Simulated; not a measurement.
**Run report: N₂, geometry relaxation**

System: N₂.
Method: RKS PBE0-D4/def2-TZVP.

Figures and captions count atoms from 1; the log counts them from 0 in places.

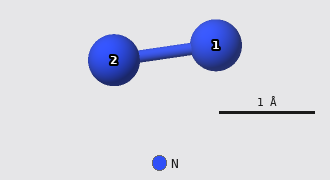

The structure as given in the input (ball-and-stick view, seen at an oblique angle; atoms are numbered from 1 in the order of the input). Bond lengths as drawn: N–N 1.09 Å.

### The input
```yaml
crystal:
  periodic: [false, false, false]
  atoms:
    - {symbol: N, position_ang: [0.097496, 0.345165, -2.744096]}
    - {symbol: N, position_ang: [-0.285078, 0.119417, -1.749692]}
basis:
  gaussian: {orbitals: def2-TZVP}
hamiltonian: {xc: pbe0, dispersion: d4}
relax: {f_tol: 0.005, max_steps: 200}
```

Run on 4 threads of Intel Xeon @ 2.90GHz, 15 GiB of memory available, shared host.

Launched with:
```bash
dft run in.yaml --threads 4 --pin off --events-out ev --progress --plain --max-ram 9574MiB
```

### Log
```
Functional definition: PBE0
  name "PBE0"
  cite "Adamo & Barone, J. Chem. Phys. 110, 6158 (1999) doi:10.1063/1.478522"
  cite "Perdew, Burke & Ernzerhof, Phys. Rev. Lett. 77, 3865 (1996) doi:10.1103/PhysRevLett.77.3865"
  parent pbe
  parameter a = 0.25
  parameter kappa = 0.804
  parameter beta = 0.06672455060314922
  exchange = (1 - a)*pbe_x(kappa = kappa, mu = beta*pi^2/3) + a*exact_x
  correlation = pbe_c(beta = beta)
310 factors; their error is unknown
mean field evaluation 1: about -2977.2088 eV, gradient 2.3e1 eV
mean field evaluation 2: about -2977.7430 eV, gradient 1.5e1 eV
mean field evaluation 4: about -2978.1695 eV, gradient 6.8e-2 eV
mean field evaluation 8: about -2978.1854 eV, gradient 3.4e-3 eV
mean field -2978.18539597 eV, -109.4462946153 hartree, gradient 5.6e-6 eV, S^2 0.000000; 0 other end points of the search recorded, 0 dependent functions left out
the calculation of the forces begins
reference -2978.18541169 eV, -109.4462951929 hartree; 7, 7 occupied and 55, 55 virtual orbitals, 310 factors
relax step   1: F+E_penalty+E_count = -2978.19338523 eV  Δ(F+E_penalty+E_count) = +0.000e0 eV  max|allowed force component| = 5.341e-2 eV/Å  Δτ_max = 0.0000 Å  (21 SCF iters, accepted)
these checks for a lower state are left out or cut short: starts, cluster_reference, orbital_swaps, neighbouring_geometries, increment
310 factors; their error is unknown
mean field evaluation 16: about -2978.1854 eV, gradient 5.7e-5 eV
mean field -2978.18540636 eV, -109.4462949970 hartree, gradient 4.7e-6 eV, S^2 0.000000; 0 other end points of the search recorded, 0 dependent functions left out
the calculation of the forces begins
reference -2978.18542208 eV, -109.4462955748 hartree; 7, 7 occupied and 55, 55 virtual orbitals, 310 factors
relax step   2: F+E_penalty+E_count = -2978.19339561 eV  Δ(F+E_penalty+E_count) = -1.038e-5 eV  max|allowed force component| = 9.939e-3 eV/Å  Δτ_max = 0.0002 Å  (28 SCF iters, accepted)
these checks for a lower state are left out or cut short: starts, cluster_reference, orbital_swaps, neighbouring_geometries, increment
310 factors; their error is unknown
mean field -2978.18540673 eV, -109.4462950107 hartree, gradient 4.7e-6 eV, S^2 0.000000; 0 other end points of the search recorded, 0 dependent functions left out
the calculation of the forces begins
reference -2978.18542245 eV, -109.4462955884 hartree; 7, 7 occupied and 55, 55 virtual orbitals, 310 factors
relax step   3: F+E_penalty+E_count = -2978.19339598 eV  Δ(F+E_penalty+E_count) = -3.730e-7 eV  max|allowed force component| = 8.390e-6 eV/Å  Δτ_max = 0.0000 Å  (28 SCF iters, accepted)
310 factors; their error is unknown
mean field evaluation 32: about -2978.1854 eV, gradient 5.7e-5 eV
```

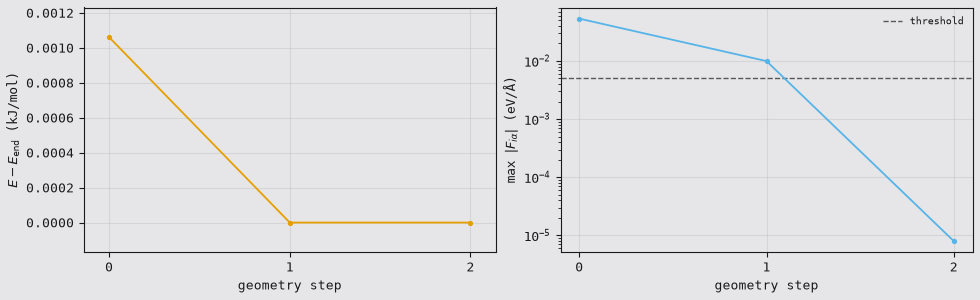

Progress of the relaxation, step by step (the first geometry is step 0 here and step 1 in the log). No atom moves by more than 0.005 Å after the best rigid fit. Over 2 geometry steps the energy falls by next to nothing (0.0 kJ/mol). Largest force component: 0.053 eV/Å at the start, under 0.0001 eV/Å at the end.

```
mean field -2978.18540673 eV, -109.4462950107 hartree, gradient 4.7e-6 eV, S^2 0.000000; 1 other end points of the search recorded, 0 dependent functions left out
the calculation of the forces begins
reference -2978.18542245 eV, -109.4462955884 hartree; 7, 7 occupied and 55, 55 virtual orbitals, 310 factors
Total energy: -2978.19341170 eV, -109.4465891880 hartree
Atom 0 at     0.097561     0.345203    -2.744264 Å, force    -0.000003    -0.000002     0.000008 eV/Å
Atom 1 at    -0.285143     0.119379    -1.749524 Å, force     0.000003     0.000002    -0.000008 eV/Å
Dipole moment:    -0.000000     0.000000    -0.000000 e Å
```

### Trajectory as extended XYZ (Å, eV, eV/Å), 3 frames, from step=1 to step=3
```
2
Properties=species:S:1:pos:R:3:forces:R:3 step=1 energy=-2978.19339
N     0.0975    0.3452   -2.7441    0.0205   0.0121  -0.0534
N    -0.2851    0.1194   -1.7497   -0.0205  -0.0121   0.0534
2
Properties=species:S:1:pos:R:3:forces:R:3 step=2 energy=-2978.19340
N     0.0976    0.3452   -2.7443   -0.0038  -0.0023   0.0099
N    -0.2852    0.1194   -1.7495    0.0038   0.0023  -0.0099
2
Properties=species:S:1:pos:R:3:forces:R:3 step=3 energy=-2978.19340
N     0.0976    0.3452   -2.7443    0.0000   0.0000   0.0000
N    -0.2851    0.1194   -1.7495    0.0000   0.0000   0.0000
```

### Summary

- outcome: converged
- total energy: −2978.1934 eV
- mean-field energy: −2978.1854 eV
- dispersion energy: −0.0080 eV
- SCF solution under orbital rotations: stable
- largest force (length of the vector) at the end: under 0.001 eV/Å
- dipole moment: 0.00 D
- wall time: 0.65 s (CPU time 1.7 s)
- peak memory: 0.42 GiB
